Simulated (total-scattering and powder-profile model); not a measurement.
# KCrF₃ on a powder diffractometer, simulated

KCrF₃ (space group I4/mcm, No. 140), a = 6.052 Å and c = 8.022 Å. The scan is simulated, not measured: kinematic lines for neutrons of 1.5402 Å (nuclear scattering alone), an instrument's peak width, crystallites of 25 nm, a background and counting noise; each point is the mean of two steps.

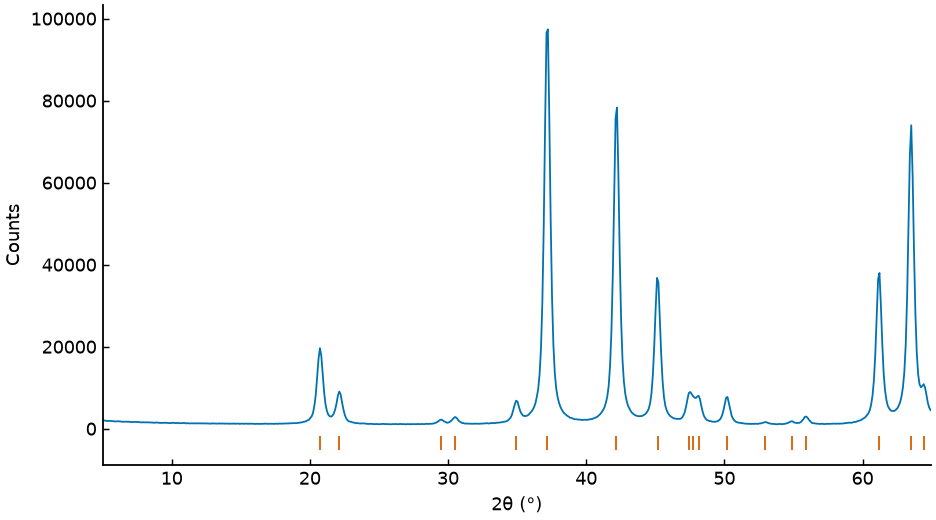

The ticks mark the lines that reach 0.4 % of the strongest; all 12 that reach 3 % of the strongest form maxima of their own. The highest peak, at 37.18°, is (202) with d = 2.416 Å.
